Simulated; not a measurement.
# H_i (antibonding, by C) in SiC (P6_3mc): charge-transition levels and formation energies

Charge states of H_i (antibonding, by C) in SiC (P6_3mc), set against the band edges. Model: a cell of 108 host atoms with 1 H put in.

Main program and level: unnamed code; place-levels on r2SCAN runs: charge-transition levels and formation energies with image-charge correction and potential alignment at the atomic sites; PAW set soft_1.

### Step 1. Starting point

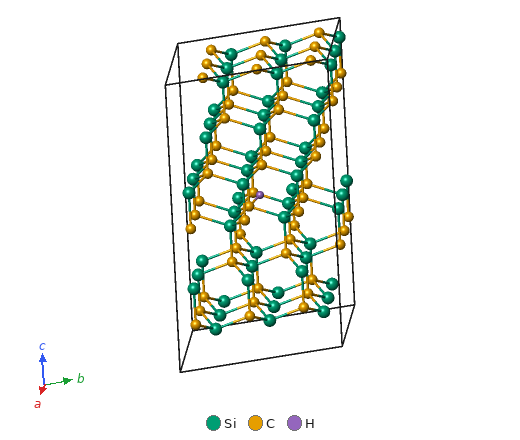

Start, viewed slightly off an axis; silicon teal, carbon orange, hydrogen purple.

The cell holds 109 atoms: 54 Si, 54 C and 1 H. Cell: a = 9.513 Å, b = 9.513 Å, c = 15.561 Å, α = 90.0°, β = 90.0°, γ = 120.0°. It derives from SiC (space group P6_3mc). Nearest the centre at fractional (0.491, 0.509, 0.566): H109 at 0.00 Å, C59 at 1.13 Å, Si51 at 1.90 Å, Si101 at 1.90 Å, Si53 at 1.90 Å, C57 at 2.34 Å, C23 at 2.34 Å, C71 at 2.34 Å.

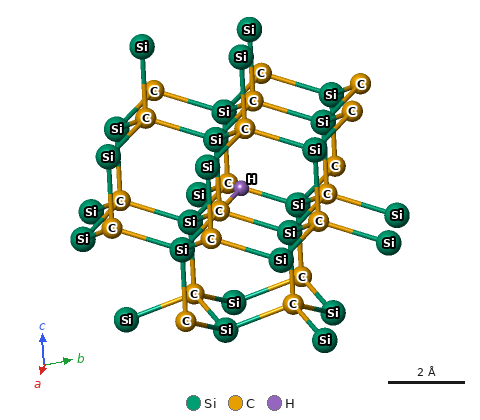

The atoms within 5 Å of the centre.

Known beforehand: the electronic dielectric constant, (7.09, 7.09, 7.35), and the static one, (10.43, 10.43, 10.95), computed on the host (DFPT, PBEsol, on the r2SCAN cell), and a cell off the functional's own equilibrium shifts the ionic part.

The relaxed host is scaled by +3.0 % along all axes; the dielectric constants are those of the unstrained host.

The cell's shortest repeat is 9.5 Å.

### Step 2. What was run first

Levels follow from differences of total energies between charge states, each relaxed by itself.

Each atom starts 0.05 Å or so off its site in a random direction: a symmetric start keeps its symmetry, and would miss off-centre moves and Jahn–Teller distortions. Forces are taken at one point at (¼, ¼, ¼). The cell holds 1 electron more than the neutral one, with a uniform background that keeps it neutral on the whole.

The sampling was tested on the host first: at the k-points planned (1x1x1 shifted 0.25 0.25 0.25) its energy lies -0.040 eV an atom from the dense-mesh value, a large miss, so this sampling is coarse for the host.

One state's input; the others differ in charge, spin, start and seed, and in occupations where the table says so.

qm1.relax/input.yaml

```yaml
crystal:
  lattice:
    - [9.51307478, 0.0, 0.0]
    - [-4.75653739, 8.23856442, 0.0]
    - [0.0, 0.0, 15.56110033]
  atoms:
    - { symbol: Si, position: [0.11111111, 0.22222222, 0.8329854] }
    - { symbol: Si, position: [0.22222222, 0.11111111, 0.3329854] }
    - { symbol: Si, position: [0.22222222, 0.11111111, 0.66650102] }
[... 7 atom lines left out ...]
    - { symbol: C, position: [0.22222222, 0.11111111, 0.54152848] }
[... 3 atom lines left out ...]
    - { symbol: Si, position: [0.22222222, 0.44444444, 0.66650102] }
[... 7 atom lines left out ...]
    - { symbol: C, position: [0.22222222, 0.44444444, 0.54152848] }
[... 21 atom lines left out ...]
    - { symbol: C, position: [0.44444444, 0.22222222, 0.70799668] }
[... 5 atom lines left out ...]
    - { symbol: Si, position: [0.55555556, 0.44444444, 0.66650102] }
[... 1 atom line left out ...]
    - { symbol: Si, position: [0.33333333, 0.33333333, 0.49972248] }
[... 2 atom lines left out ...]
    - { symbol: C, position: [0.33333333, 0.33333333, 0.37436694] }
    - { symbol: C, position: [0.44444444, 0.55555556, 0.70799668] }
[... 1 atom line left out ...]
    - { symbol: C, position: [0.55555556, 0.44444444, 0.54152848] }
[... 3 atom lines left out ...]
    - { symbol: Si, position: [0.55555556, 0.77777778, 0.66650102] }
[... 1 atom line left out ...]
    - { symbol: Si, position: [0.33333333, 0.66666667, 0.49972248] }
[... 5 atom lines left out ...]
    - { symbol: C, position: [0.55555556, 0.77777778, 0.54152848] }
[... 17 atom lines left out ...]
    - { symbol: Si, position: [0.66666667, 0.33333333, 0.49972248] }
[... 3 atom lines left out ...]
    - { symbol: C, position: [0.77777778, 0.55555556, 0.70799668] }
[... 5 atom lines left out ...]
    - { symbol: Si, position: [0.88888889, 0.77777778, 0.66650102] }
[... 1 atom line left out ...]
    - { symbol: Si, position: [0.66666667, 0.66666667, 0.49972248] }
[... 2 atom lines left out ...]
    - { symbol: C, position: [0.66666667, 0.66666667, 0.37436694] }
[... 2 atom lines left out ...]
    - { symbol: C, position: [0.88888889, 0.77777778, 0.54152848] }
[... 1 atom line left out ...]
    - { symbol: H, position: [0.490717, 0.509283, 0.565909] }
  host:
    repeats: [3, 3, 1]
    atoms:
      - { symbol: Si, position: [0.33333333, 0.66666667, 0.8329854] }
      - { symbol: Si, position: [0.66666667, 0.33333333, 0.3329854] }
      # ... 10 more atoms of the perfect host
total_charge: -1
basis:
  ecutwfc: 500
  xc_grid: 2
hamiltonian:
  xc: r2scan
  pseudopotentials: { kind: paw, paw: { folder: soft_1 } }
kpoints:
  mp_grid: { grid: [1, 1, 1], shift: [0.25, 0.25, 0.25] }
scf:
  occupations: { method: fixed }
  max_iter: 60
output:
  forces: true
  charged_corrections:
    epsilon: [7.09, 7.09, 7.35]
    static_epsilon: [10.43, 10.43, 10.95]
    defect_position: [0.490717, 0.509283, 0.565909]
relax:
  f_tol: 0.02
  max_steps: 80
  random_displacement: { amplitude: 0.05, seed: 2842 }
checkpoint:
  write: "../qm1.relax.run"
  compress: false
  write_wavefunctions: true
  write_every: 100000
```

Run with:

```bash
dft run input.yaml --threads 4 --pin off --max-ram 15073MiB --backend cpu --events-out ev --progress --plain --runs-dir out
```

The relaxed structure is kept and the sampling changed to a 2×2×2 shifted mesh.

The run of this state that the levels use, under r2SCAN:

qm1.point/input.yaml

```yaml
crystal:
  checkpoint: "../qm1.relax.run"
  host: checkpoint
total_charge: -1
basis:
  ecutwfc: 500
  xc_grid: 2
hamiltonian:
  xc: r2scan
  pseudopotentials: { kind: paw, paw: { folder: soft_1 } }
kpoints:
  mp_grid: { grid: [2, 2, 2], shift: [0.5, 0.5, 0.5] }
scf:
  occupations: { method: fermi_dirac, width: 0.01 }
  max_iter: 60
output:
  forces: true
  eigenvalues: true
  charged_corrections:
    epsilon: [7.09, 7.09, 7.35]
    static_epsilon: [10.43, 10.43, 10.95]
    defect_position: [0.490717, 0.509283, 0.565909]
  eigenstates: { localisation: true }
  populations: true
  band_densities: [{ bands: [v1, v1] }, { bands: [c1, c1] }]
  write_density: true
  write_potential: true
  volumetric_format: npy
checkpoint:
  read: "../qm1.relax.run"
  write: "../qm1.point.run"
  compress: false
  write_wavefunctions: false
  write_every: 100000
```

Relaxations under r2SCAN at one point at (¼, ¼, ¼); times on 4 threads of Arm Neoverse V2, shared host:

| charge | moment (μB) | occupations | outcome | steps | largest displacement against the far atoms (Å) | time |
| --- | --- | --- | --- | --- | --- | --- |
| −1 | 0 | fixed | converged | 13 | 1.14 | 5.9 min |
| 0 | 1 | fixed | converged | 16 | 1.12 | 17 min |
| +1 | 0 | fixed | converged | 19 | 0.72 | 7.4 min |
| −1 | 2 | fixed | converged | 12 | 1.12 | 13 min |

Single points under r2SCAN at a 2×2×2 shifted mesh; times on 4 threads of Arm Neoverse V2, shared host:

| charge | moment (μB) | occupations | outcome | time |
| --- | --- | --- | --- | --- |
| −1 | 0 | fermi-dirac | converged | 3.4 min |
| 0 | 1 | fermi-dirac | converged | 8.5 min |
| +1 | 0 | fermi-dirac | converged | 3.5 min |
| −1 | 2 | fermi-dirac | converged | 11 min |

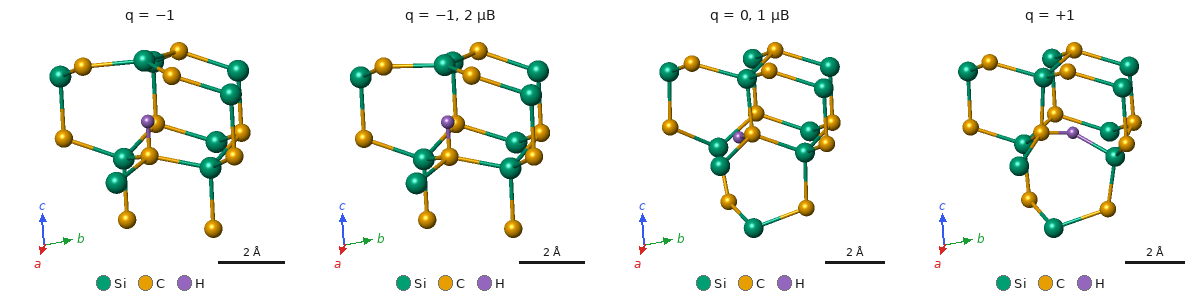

The structures near the centre after relaxation with r2SCAN, by charge.

Distances (Å) from H109 to the nearest atoms after relaxation with r2SCAN:

| charge | moment (μB) | 1. | 2. | 3. | 4. | 5. | 6. |
| --- | --- | --- | --- | --- | --- | --- | --- |
| −1 | 0 | C 1.09 | Si 1.92 | Si 2.40 | Si 2.41 | Si 2.41 | C 2.61 |
| −1 | 2 | C 1.10 | Si 1.82 | Si 2.40 | Si 2.41 | Si 2.41 | C 2.61 |
| 0 | 1 | C 1.10 | Si 1.82 | Si 2.37 | Si 2.42 | Si 2.43 | C 2.58 |
| +1 | 0 | C 1.11 | Si 1.69 | Si 2.26 | Si 2.28 | C 2.33 | Si 2.71 |

### Step 3. Placing the levels, r2SCAN

A charged cell interacts with its images and the background, and its potential has another zero than the host's. place-levels removes the first by a point-charge model, screened by the static dielectric constant since the ions have relaxed around the charge, and the second by comparing potentials at atoms far from the defect.

The host is a run of the defect-free crystal in the same cutoffs, grids and k-points, so that basis and sampling errors cancel in part in the differences. The host is run in a cell of 12 atoms on a matching mesh. Its band edges are searched through the zone by a band path, so the gap is smaller than, or equal to, that on the mesh. Chemical potentials are energies per atom of H (H2 molecule), run with the same functional and cutoff.

levels.point.yaml

```yaml
host:
  run: host.point.run
states: [qm1.point.run, q0_M1.point.run, qp1.point.run, qm1_M2.point.run]
geometry_from:
  qm1.point.run: qm1.relax.run
  q0_M1.point.run: q0_M1.relax.run
  qp1.point.run: qp1.relax.run
  qm1_M2.point.run: qm1_M2.relax.run
  host.point.run: host.relax.run
chemical_potentials:
  H:
    energy: -15.945394
    dataset: "<sha256 of the dataset>"
epsilon: [7.09, 7.09, 7.35]
static_epsilon: [10.43, 10.43, 10.95]
vertical:
  - { from: qm1.point.run, to: qm1.point_neutral.run }
  - { from: qp1.point.run, to: qp1.point_neutral.run }
  - { from: qm1_M2.point.run, to: qm1_M2.point_neutral.run }
```

Run with:

```bash
dft place-levels levels.point.yaml -- --threads 4 --pin off --max-ram 15073MiB
```

Numbers of over 12 decimals in the logs are rounded to 6 here.

What it wrote:

```text
[... repeated set-up lines and file paths are left out, and long positions are rounded to six places ...]
(+1/0) 1.699 eV above the valence edge, 0.659 eV under the conduction edge
(0/-1) 2.108 eV above the valence edge, 0.250 eV under the conduction edge
formation energy of charge +1: +0.750 eV with the Fermi level at the valence edge
formation energy of charge 0: +2.449 eV with the Fermi level at the valence edge
formation energy of charge -1: +4.557 eV with the Fermi level at the valence edge
vertical -1 to 0: no energy, since no alignment is typed
  the change from vertical[0].from (qm1.point.run) to vertical[0].to (qm1.point_neutral.run): by its potential at epsilon [7.09, 7.09, 7.35] it stands at 0.549 0.452 0.759, with an rms radius of about 2.7 Å (1.6 1.6 1.6 Å across the planes of the cell's [...]
vertical +1 to 0: no energy, since no alignment is typed
  the change from vertical[1].from (qp1.point.run) to vertical[1].to (qp1.point_neutral.run): by its potential at epsilon [7.09, 7.09, 7.35] it stands at 0.672 0.786 0.526, with an rms radius of about 3.1 Å (1.7 2.0 1.7 Å across the planes of the cell's [...]
vertical -1 to 0: no energy, since no alignment is typed
  the change from vertical[2].from (qm1_M2.point.run) to vertical[2].to (qm1_M2.point_neutral.run): by its potential at epsilon [7.09, 7.09, 7.35] it is spread over the cell along a vector, with an rms radius of about 6.8 Å (4.0 4.0 3.9 Å across the planes of [...]
  edges by r2scan, gap 2.358 eV; the host is sampled to repeats of 19.03 Å
  the defect's cells are sampled to repeats of 19.03 Å, like sampling
  charge +1: -48149.5849 eV with its correction of +0.183 eV, at epsilon [10.43, 10.43, 10.95], aligned at sites: +0.0069 eV, mean over 69 atomic sites at or beyond 4.76 Å from the defect at [0.4907, 0.5093, 0.5659], with +0.001972 for the charge's moments [...]
  charge 0: +0.011 eV for its dipole among its images, +0.000 omitted
  charge -1: -48129.0753 eV with its correction of +0.071 eV, at epsilon [10.43, 10.43, 10.95], aligned at sites: +0.0903 eV, mean over 69 atomic sites at or beyond 4.76 Å from the defect at [0.4907, 0.5093, 0.5659], with -0.000862 for the charge's moments [...]
  charge -1: states[3] (qm1_M2.point.run) stands 0.520 eV higher, with a moment of 2.00 μB against 0.00
  states[3] (qm1_M2.point.run): levels filled in part (TS 0.005 eV): its energy is of no whole electron's
  of states[2] (qp1.point.run): it parts from the run at its places by a charge that spreads by about 2 Å along one vector (1.4 Å or more is wide), by its potential at epsilon [7.09, 7.09, 7.35], taken for that of held ions (one typed too small widens it), [...]
  of states[1] (q0_M1.point.run): stability_check_not_made
  of states[0] (qm1.point.run): it parts from the run at its places by a charge that spreads by about 1.6 Å along one vector (1.4 Å or more is wide), by its potential at epsilon [7.09, 7.09, 7.35], taken for that of held ions (one typed too small widens it), [...]
  of states[3] (qm1_M2.point.run): how wide its charge is, is not read beside other atoms or cores, and a band state would take no correction. [...]
  of vertical[0].from (qm1.point.run): it parts from the run at its places by a charge that spreads by about 1.6 Å along one vector (1.4 Å or more is wide), by its potential at epsilon [7.09, 7.09, 7.35], taken for that of held ions (one typed too small [...]
  of vertical[0].to (qm1.point_neutral.run): stability_check_not_made
  of vertical[1].from (qp1.point.run): it parts from the run at its places by a charge that spreads by about 2 Å along one vector (1.4 Å or more is wide), by its potential at epsilon [7.09, 7.09, 7.35], taken for that of held ions (one typed too small widens [...]
  of vertical[1].to (qp1.point_neutral.run): stability_check_not_made
  vertical[2].from (qm1_M2.point.run): levels filled in part (TS 0.005 eV): its energy is of no whole electron's
  of vertical[2].from (qm1_M2.point.run): its sublattices stand up to 0.0257 Å off the host's, which by the two runs' forces adds about +0.02 eV to its energy against the host's, and moves the band edges: relax the crystal first, and build the cells on it; [...]
  of vertical[2].to (qm1_M2.point_neutral.run): stability_check_not_made
```

Run time: 0.6 s. Hardware: 4 threads of Arm Neoverse V2, shared host.

Levels between the charges placed, in eV above the valence top:

|  | gap (eV) | (+1/0) | (0/−1) |
| --- | --- | --- | --- |
| r2SCAN | 2.36 | 1.70 | 2.11 |

Corrections by state:

| charge | moment (μB) | image terms and alignment (eV) | band filling (eV) | ε used | over the lowest of its charge, as the program ranks them, band filling apart (eV) |
| --- | --- | --- | --- | --- | --- |
| +1 | 0.0 | 0.183 | - | (10.43, 10.43, 10.95) along x, y and z | 0.000 |
| 0 | 1.0 | 0.011 | - | - | 0.000 |
| −1 | 0.0 | 0.071 | - | (10.43, 10.43, 10.95) along x, y and z | 0.000 |
| −1 | 2.0 | 0.036 | - | (10.43, 10.43, 10.95) along x, y and z | 0.520 |

The charged structures listed were also run neutral, and place-levels reads from each pair, by the potential or the spins, how wide the charge is by which they differ; that can be the carrier of either run.

| charge | rms radius (Å) | spread where it is widest against the cell (Å) | wide from (Å) | reading |
| --- | --- | --- | --- | --- |
| +1 | 3.1 | 2.00 | 1.43 | wide |
| −1 | 2.7 | 1.55 | 1.43 | wide |

The neutral runs of these pairs need not share the spin of the lowest neutral state, and very wide values only mean spread over the cell.

From the program's caveats on the states, each cut to its opening words:

- charge +1: it parts from the run at its places by a charge that spreads by about 2 Å along one vector (1.4 Å or more is wide), by its potential at epsilon [7.09, 7.09, [...]
- charge 0 (1 μB), −1 (2 μB): flagged: stability check not made
- charge −1: it parts from the run at its places by a charge that spreads by about 1.6 Å along one vector (1.4 Å or more is wide), by its potential at epsilon [7.09, 7.09, [...]
- charge −1: its alignment with the host at atomic sites is doubtful: the mean over the far sites moves by -0.0590 eV from their farther parts to their nearer, more than [...]
- charge −1 (2 μB): how wide its charge is, is not read beside other atoms or cores, and a band state would take no correction
- charge −1 (2 μB): its alignment with the host at atomic sites is doubtful: the mean over the far sites moves by -0.1549 eV from their farther parts to their nearer, more than [...]
- charge −1 (2 μB): its sublattices stand up to 0.0257 Å off the host's, which by the two runs' forces adds about +0.02 eV to its energy against the host's, and moves the band [...]
- charge −1 (2 μB): its moments are held at its close (magnetization.spin_locking), by a field of 0.187 eV a Bohr magneton, and its energy and levels are of the state that this [...]

The host's formation energy from the elements is -0.302 eV per atom at this strain; it sets how far the chemical potentials can move.

Limit set by the element alone; other compounds of these elements are not counted. Chemical potentials from the elements' reference states: C 0.00 eV, Si -0.60 eV, H 0.00 eV. Formation energies (C-rich), with the Fermi level at the valence top and at the conduction bottom (gap 2.36 eV):

| charge | at valence top (eV) | at conduction bottom (eV) | correction included (eV) |
| --- | --- | --- | --- |
| +1 | 0.75 | 3.11 | 0.18 |
| 0 | 2.45 | 2.45 | 0.01 |
| −1 | 4.56 | 2.20 | 0.07 |

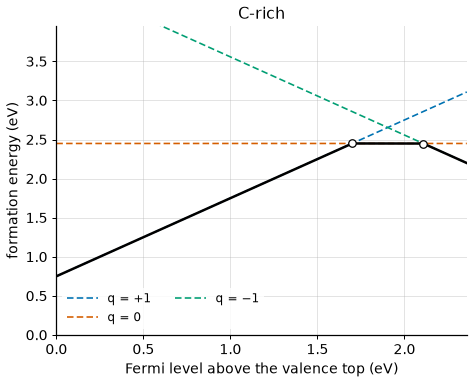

Formation energy against Fermi level; the thick line follows the lowest charge state and circles mark the transition levels.

Limit set by the element alone; other compounds of these elements are not counted. Chemical potentials from the elements' reference states: Si 0.00 eV, C -0.60 eV, H 0.00 eV. Formation energy by charge state (Si-rich; gap 2.36 eV):

| charge | at valence top (eV) | at conduction bottom (eV) | correction included (eV) |
| --- | --- | --- | --- |
| +1 | 0.75 | 3.11 | 0.18 |
| 0 | 2.45 | 2.45 | 0.01 |
| −1 | 4.56 | 2.20 | 0.07 |

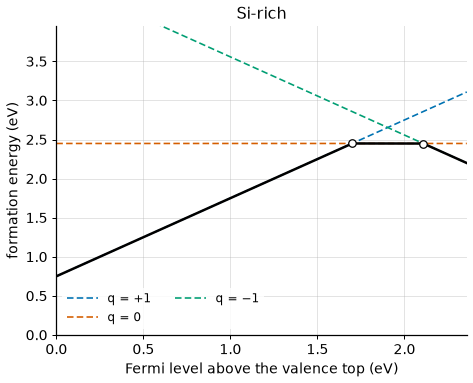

Formation energy against Fermi level; the thick line follows the lowest charge state and circles mark the transition levels.

### Step 4. Effect of the sampling

The relaxations' own energies give the levels at their sampling, for comparison.

levels.relax_mesh.yaml

```yaml
host:
  run: host.relax.run
states: [qm1.relax.run, q0_M1.relax.run, qp1.relax.run, qm1_M2.relax.run]
chemical_potentials:
  H:
    energy: -15.945394
    dataset: "<sha256 of the dataset>"
```

Run with:

```bash
dft place-levels levels.relax_mesh.yaml -- --threads 4 --pin off --max-ram 15073MiB
```

What it wrote:

```text
(+1/0) 1.804 eV above the valence edge, 0.564 eV under the conduction edge
(0/-1) 2.120 eV above the valence edge, 0.248 eV under the conduction edge
formation energy of charge +1: +0.741 eV with the Fermi level at the valence edge
formation energy of charge 0: +2.545 eV with the Fermi level at the valence edge
formation energy of charge -1: +4.665 eV with the Fermi level at the valence edge
  edges by r2scan, gap 2.368 eV; the host is sampled to repeats of 16.48 Å
[... the lines on each state left out ...]
```

It took 0.18 s on 4 threads.

Levels between neighbouring charges, in eV above the valence top:

|  | gap (eV) | (+1/0) | (0/−1) |
| --- | --- | --- | --- |
| one point at (¼, ¼, ¼) | 2.37 | 1.80 | 2.12 |
| a 2×2×2 shifted mesh | 2.36 | 1.70 | 2.11 |

Going from one point at (¼, ¼, ¼) to a 2×2×2 shifted mesh moves the levels that carry no band-filling term by up to 0.10 eV and formation energies against the elements by up to 0.11 eV.

### Step 5. Summary of results

```json
{"gap of the host": "2.36 eV (r2SCAN)", "level (plus 1/0)": "1.70 eV above the valence top", "level (0/minus 1)": "2.11 eV above the valence top", "lowest of the charges placed, just above the valence top (0.02 eV)": "+1", "lowest of the charges placed, just below the conduction bottom (0.02 eV)": "−1", "lowest formation energy at mid-gap of the charges run, C-rich": "1.93 eV", "lowest formation energy at mid-gap of the charges run, Si-rich": "1.93 eV", "standing of these levels": "doubtful, see below"}
```

What this shows: Of the charges placed (−1, 0 and +1), the lowest changes at 1.70 eV (+1/0) and 2.11 eV (0/−1) above the valence top, in a gap of 2.36 eV. A neutral run at a charged structure lies 0.07 eV below the neutral state placed. Unless it holds a band carrier, charge 0 isn't at its lowest here, and with that energy the steps would read (+1/0) 1.63 eV and (0/−1) 2.18 eV, which can change which charges are lowest. Charges above +1 and below −1 were not placed, so these runs say nothing of levels that involve them. States placed: +1 at 0 μB; 0 at 1 μB; −1 at 0 μB and 2 μB. Other spin states or structures, where not listed, weren't placed. At charge −1 and 0 the atom put in ends up to 1.1 Å from its starting place, so the name tells the start alone and the levels can join different sites. H is taken at its element; compounds, which aren't counted here, bound the chemical potentials and would shift these formation energies. Going from one point at (¼, ¼, ¼) to a 2×2×2 shifted mesh moves the levels that carry no band-filling term by up to 0.10 eV and formation energies against the elements by up to 0.11 eV. The program doubts the alignment of potentials for at least one state, a sign that the cell is small. Limits: r2SCAN makes the gap too small and tends to spread out bound carriers; force components of up to 0.15 eV/Å remain in a run at the final settings.

[Logs are printed without paths, hosts, clocks, repeated set-up lines and the standing remarks that a program may print on its own settings, such as how far it seeks lower states.]

[Hosts, paths, dates, database ids (printed as entryN), source tags and the programs' standing remarks are cut or masked in the printed files.]

[Where a table of states has a column of steps, it counts the stored structures, which are thinned; the runs took as many ionic steps or more.]

[A defect's name tells the site on which it was built; relaxed atoms can leave that site.]

[For some hosts the program warned that the k-mesh of the response run may be too coarse for force constants and the static dielectric constant; such warnings are not shown here.]
